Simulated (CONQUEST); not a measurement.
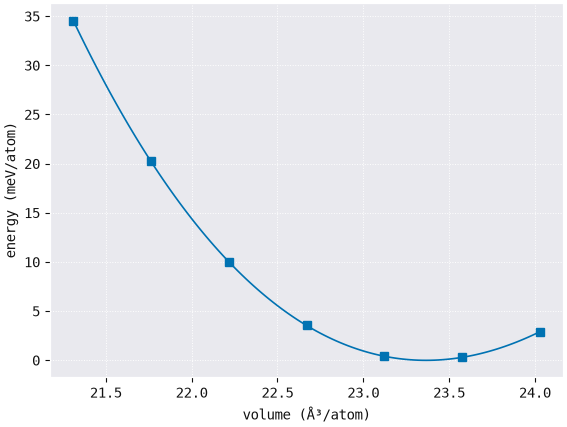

The plot gives the computed energy against volume for MgS, space group P6_3mc (No. 186).

Structure:
```yaml
crystal:
  lattice:
    - [4.03462, 0.00000, 0.00000]
    - [0.00000, 6.43229, 0.00000]
    - [0.00000, 0.00000, 6.98817]
  atoms:
    - { symbol: S, position: [0.00000, 0.87924, 0.33333] }
    - { symbol: S, position: [0.50000, 0.87924, 0.83333] }
    - { symbol: S, position: [0.00000, 0.37924, 0.66667] }
    - { symbol: S, position: [0.50000, 0.37924, 0.16667] }
    - { symbol: Mg, position: [0.00000, 0.99575, 0.66667] }
    - { symbol: Mg, position: [0.50000, 0.99575, 0.16667] }
    - { symbol: Mg, position: [0.00000, 0.49575, 0.33333] }
    - { symbol: Mg, position: [0.50000, 0.49575, 0.83333] }
```

How it was computed, with CONQUEST 1.3: DFT in numerical atomic orbitals with pseudopotentials, no spin polarisation; energies at scaled volumes of the given cell, shape and fractions fixed, counted from the fit's minimum, third-order Birch-Murnaghan fit. Level: PBEsol.

- k mesh: 7×4×4
- occupations: Fermi–Dirac
- smearing width: 0.05 eV
- potentials: PseudoDojo NC PBEsol
- program settings: basis DZP, grid points 40,60,72

From this curve and the settings, what does the calculation give for the pressure at the same points?

The pressure falls from 5.81 GPa at volume 21.31 Å³/atom to −1.39 GPa at 24.03 Å³/atom, and changes sign near 23.37 Å³/atom.

```
volume (Å³/atom)  pressure (GPa)
           21.31            5.81
           21.76            4.32
           22.22            2.92
           22.67            1.66
           23.12            0.56
           23.58           -0.45
           24.03           -1.39
```

Note: shape and atomic fractions are frozen while scaling, which makes layered, chain and framework solids too stiff.

Cost: the PBEsol equation of state behind this took 5.4 min of wall time on one thread of Intel Xeon 6975P-C (Granite Rapids). The host was shared with other jobs, which can slow a run.
